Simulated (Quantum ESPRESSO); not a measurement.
# Collinear magnetic orders of BaCoS2 with Quantum ESPRESSO, part 2 of 2

Aim: find out which collinear order of BaCoS2 costs least.

Quantum ESPRESSO 7.5; LDA; plane waves with GBRV 1.5 LDA potentials, no spin-orbit coupling.

So far, absolute magnetization (μB): step 2 (run 1, typed as ferro ++) 4.05.

## (3) Run 2 (antiferro +−)

pw.in

```
&CONTROL
  calculation = 'scf'
  prefix = 'pwscf'
  outdir = './tmp'
  pseudo_dir = './pseudo'
  disk_io = 'nowf'
/
&SYSTEM
  ibrav = 0
  celldm(1) = 8
  nat = 8
  ntyp = 4
  ecutwfc = 40
  ecutrho = 280
  nbnd = 51
  occupations = 'smearing'
  smearing = 'fd'
  degauss = 0.00367493
  nspin = 2
  starting_magnetization(1) = 0
  starting_magnetization(2) = 0.1765
  starting_magnetization(3) = -0.1765
  starting_magnetization(4) = 0
/
&ELECTRONS
  conv_thr = 1.6d-08
  electron_maxstep = 150
  mixing_beta = 0.3
/
ATOMIC_SPECIES
Ba    137.3270 ba_lda_v1.uspp.F.UPF
Co1    58.9332 co_lda_v1.2.uspp.F.UPF
Co2    58.9332 co_lda_v1.2.uspp.F.UPF
S      32.0600 s_lda_v1.4.uspp.F.UPF
CELL_PARAMETERS alat
   0.7607683054095   -0.7668272397966    0.0000000000000
   0.7607683054095    0.7668272397966    0.0000000000000
   0.0000000000000    0.0000000000000    2.1119106737286
ATOMIC_POSITIONS crystal
Ba      0.7500000000    0.2500000000    0.1981000000
Ba      0.2500000000    0.7500000000    0.8019000000
Co1     0.7500000000    0.2500000000    0.5932000000
Co2     0.2500000000    0.7500000000    0.4068000000
S       0.7500000000    0.2500000000    0.8496000000
S       0.2500000000    0.7500000000    0.1504000000
S       0.7500000000    0.7500000000    0.5000000000
S       0.2500000000    0.2500000000    0.5000000000
K_POINTS automatic
4 4 2 0 0 0
```

Launch:

```console
$ OMP_NUM_THREADS=1 mpirun -n 4 pw.x -nk 4 -in pw.in > pw.out
```

The program printed:

```text
[banner, memory and clock lines left out]
Program PWSCF v.7.5 starts

     Message from routine setup:
     using ibrav=0 with symmetry is DISCOURAGED, use correct ibrav instead

     bravais-lattice index     =            0
     lattice parameter (alat)  =       8.0000  a.u.
     unit-cell volume          =    1261.6109 (a.u.)^3
     number of atoms/cell      =            8
     number of atomic types    =            4
     number of electrons       =        78.00
     number of Kohn-Sham states=           51
     kinetic-energy cutoff     =      40.0000  Ry
     charge density cutoff     =     280.0000  Ry
     scf convergence threshold =      1.6E-08
     mixing beta               =       0.3000
     number of iterations used =            8  plain     mixing
     Exchange-correlation=  SLA  PZ   NOGX NOGC
                           (   1   1   0   0   0   0   0)

     celldm(1)=   8.000000  celldm(2)=   0.000000  celldm(3)=   0.000000
     celldm(4)=   0.000000  celldm(5)=   0.000000  celldm(6)=   0.000000

     crystal axes: (cart. coord. in units of alat)
               a(1) = (   0.760768  -0.766827   0.000000 )
               a(2) = (   0.760768   0.766827   0.000000 )
               a(3) = (   0.000000   0.000000   2.111911 )

     reciprocal axes: (cart. coord. in units 2 pi/alat)
               b(1) = (  0.657230 -0.652037  0.000000 )
               b(2) = (  0.657230  0.652037 -0.000000 )
               b(3) = ( -0.000000  0.000000  0.473505 )

     PseudoPot. # 1 for Ba read from file:
     ba_lda_v1.uspp.F.UPF
     Pseudo is Ultrasoft + core correction, Zval = 10.0

     PseudoPot. # 2 for Co read from file:
     co_lda_v1.2.uspp.F.UPF
     Pseudo is Ultrasoft + core correction, Zval = 17.0

     PseudoPot. # 3 for Co read from file:
     co_lda_v1.2.uspp.F.UPF
     Pseudo is Ultrasoft + core correction, Zval = 17.0

     PseudoPot. # 4 for S  read from file:
     s_lda_v1.4.uspp.F.UPF
     Pseudo is Ultrasoft + core correction, Zval =  6.0

     atomic species   valence    mass     pseudopotential
     Ba               10.00   137.32700     Ba( 1.00)
     Co1              17.00    58.93320     Co( 1.00)
     Co2              17.00    58.93320     Co( 1.00)
     S                 6.00    32.06000     S ( 1.00)

     Starting magnetic structure
     atomic species   magnetization
     Ba              0.000
     Co1             0.176
     Co2            -0.176
     S               0.000

      4 Sym. Ops. (no inversion) found ( 2 have fractional translation)

   Cartesian axes

     site n.     atom                  positions (alat units)
         1        Ba     tau(   1) = (   0.7607683  -0.3834136   0.4183695  )
         2        Ba     tau(   2) = (   0.7607683   0.3834136   1.6935412  )
         3        Co1    tau(   3) = (   0.7607683  -0.3834136   1.2527854  )
         4        Co2    tau(   4) = (   0.7607683   0.3834136   0.8591253  )
         5        S      tau(   5) = (   0.7607683  -0.3834136   1.7942793  )
         6        S      tau(   6) = (   0.7607683   0.3834136   0.3176314  )
         7        S      tau(   7) = (   1.1411525  -0.0000000   1.0559553  )
         8        S      tau(   8) = (   0.3803842   0.0000000   1.0559553  )

     number of k points=    14  Fermi-Dirac smearing, width (Ry)=  0.0037
                       cart. coord. in units 2pi/alat
        k(    1) = (   0.0000000   0.0000000   0.0000000), wk =   0.0312500
        k(    2) = (   0.0000000   0.0000000  -0.2367524), wk =   0.0312500
        k(    3) = (   0.1643076   0.1630093   0.0000000), wk =   0.1250000
        k(    4) = (   0.1643076   0.1630093  -0.2367524), wk =   0.1250000
        k(    5) = (  -0.3286152  -0.3260187   0.0000000), wk =   0.0625000
        [... 9 further k-points ...]

     Dense  grid:    99833 G-vectors     FFT dimensions: (  48,  48,  90)

     Smooth grid:    43153 G-vectors     FFT dimensions: (  36,  36,  72)

     Check: negative core charge=   -0.000011
     Generating pointlists ...
     new r_m :   0.3036 (alat units)  2.4288 (a.u.) for type    1
     new r_m :   0.2234 (alat units)  1.7869 (a.u.) for type    2
     new r_m :   0.2234 (alat units)  1.7869 (a.u.) for type    3
     new r_m :   0.2234 (alat units)  1.7869 (a.u.) for type    4

     Initial potential from superposition of free atoms

     starting charge      75.9744, renormalised to      78.0000

     negative rho (up, down):  1.016E-01 1.016E-01
     Starting wfcs are   68 randomized atomic wfcs

     Self-consistent Calculation

     iteration #  1     ecut=    40.00 Ry     beta= 0.30
     Davidson diagonalization with overlap
     ethr =  1.00E-02,  avg # of iterations =  3.6

     negative rho (up, down):  9.744E-02 9.744E-02

     total energy              =    -832.29581102 Ry
     estimated scf accuracy    <       6.52873140 Ry

     total magnetization       =    -0.00 Bohr mag/cell
     absolute magnetization    =     6.27 Bohr mag/cell

     iteration #  2     ecut=    40.00 Ry     beta= 0.30
     Davidson diagonalization with overlap
     ethr =  8.37E-03,  avg # of iterations =  3.1

     negative rho (up, down):  9.656E-02 9.656E-02

     total energy              =    -833.07007797 Ry
     estimated scf accuracy    <      14.08253943 Ry

     total magnetization       =    -0.00 Bohr mag/cell
     absolute magnetization    =     0.98 Bohr mag/cell

     [... further iterations left out ...]

     iteration # 22     ecut=    40.00 Ry     beta= 0.30
     Davidson diagonalization with overlap
     ethr =  3.69E-11,  avg # of iterations =  2.0

     negative rho (up, down):  9.080E-02 9.080E-02

     total energy              =    -834.39799490 Ry
     estimated scf accuracy    <       0.00000002 Ry

     total magnetization       =     0.00 Bohr mag/cell
     absolute magnetization    =     3.01 Bohr mag/cell

     iteration # 23     ecut=    40.00 Ry     beta= 0.30
     Davidson diagonalization with overlap
     ethr =  2.17E-11,  avg # of iterations =  2.0

     negative rho (up, down):  9.080E-02 9.080E-02

     Magnetic moment per site  (integrated on atomic sphere of radius R)
     atom   1 (R=0.304)  charge=  7.3866  magn=  0.0084
     atom   2 (R=0.304)  charge=  7.3866  magn= -0.0084
     atom   3 (R=0.223)  charge= 15.0789  magn=  1.2599
     atom   4 (R=0.223)  charge= 15.0788  magn= -1.2593
     atom   5 (R=0.223)  charge=  3.7561  magn=  0.0620
     atom   6 (R=0.223)  charge=  3.7561  magn= -0.0620
     atom   7 (R=0.223)  charge=  3.7057  magn=  0.0000
     atom   8 (R=0.223)  charge=  3.7057  magn=  0.0000

     End of self-consistent calculation

     [... lines left out ...]
     the Fermi energy is     8.2696 ev

!    total energy              =    -834.39799490 Ry
     estimated scf accuracy    <          5.7E-09 Ry
     smearing contrib. (-TS)   =      -0.00390251 Ry
     internal energy E=F+TS    =    -834.39409239 Ry

     The total energy is F=E-TS. E is the sum of the following terms:
     one-electron contribution =    -692.91877304 Ry
     hartree contribution      =     377.62092131 Ry
     xc contribution           =    -153.50573624 Ry
     ewald contribution        =    -365.59050443 Ry

     total magnetization       =     0.00 Bohr mag/cell
     absolute magnetization    =     3.01 Bohr mag/cell

     convergence has been achieved in  23 iterations
```

Wall time 82 s (4 MPI ranks of Intel Xeon Platinum 8375C at 2.90GHz (Ice Lake), shared host); peak memory 1.2 GiB; 5.4 min of CPU time.

Spin moment in the atom's sphere by atom:

```csv
atom,spin moment in the atom's sphere (μB)
Ba1,0.01
Ba2,-0.01
Co3,1.26
Co4,-1.26
S5,0.06
S6,-0.06
S7,0.00
S8,0.00
```

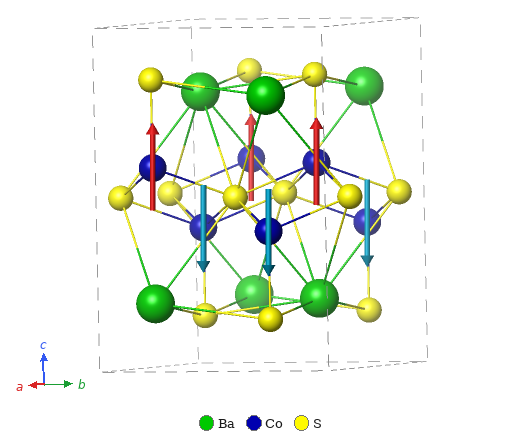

Spin moment in the atom's sphere as arrows, the longest 1.26 μB. Up and down stand for the sign. Arrows give size and sign along the axis of quantisation, drawn up and down the page. The two directions have two colours. Some periodic images of atoms are drawn too.

Numbers from this step:

| Quantity | Value |
| --- | --- |
| smearing term TS | 0.05310 eV |
| magnetization | 0 μB |
| absolute magnetization | 3.014 μB |
| final state | antiferromagnetic |

## (4) Energies of the orders

An order is kept where moments of 0.15 μB or more survive with the typed signs; meshes match where a doubled cell samples the same k points as the first cell.

Orders:

```csv
start,final state,typed order kept,energy over the lowest (meV a seeded atom),largest site moment (μB),net moment (μB a cell of the first run),mesh matched,CPU time (s)
ferro ++,ferromagnetic,yes,19.79,1.615,4.022,yes,232.6
antiferro +-,antiferromagnetic,yes,0,1.26,5.70e-4,yes,325.6
```

## (5) Results

| Property | Result |
| --- | --- |
| lowest state found | antiferromagnetic (from antiferro +-) |
| largest site moment | 1.26 μB |
| next state with moments | ferromagnetic, 19.8 meV a seeded atom higher |

This is the lowest of 2 collinear or spinless starts, no proof of the ground state. No Hubbard term acts here. In such compounds local and semilocal functionals without one often delocalise the d electrons, and can shrink or lose moments and miss the size, sign and order of the couplings.

[Logs and program files are shortened in this print: banners, set-up blocks, solver, clock and traceback lines can be left out without a mark of their own.]

[Logs are printed without paths, hosts, clocks, repeated set-up lines and the standing remarks that a program may print on its own settings, such as how far it seeks lower states.]

[Hosts, paths, dates, database ids (printed as entryN), source tags and the programs' standing remarks are cut or masked in the printed files.]

[Where a cell is said to come from a database of computed structures, the database is the Materials Project.]
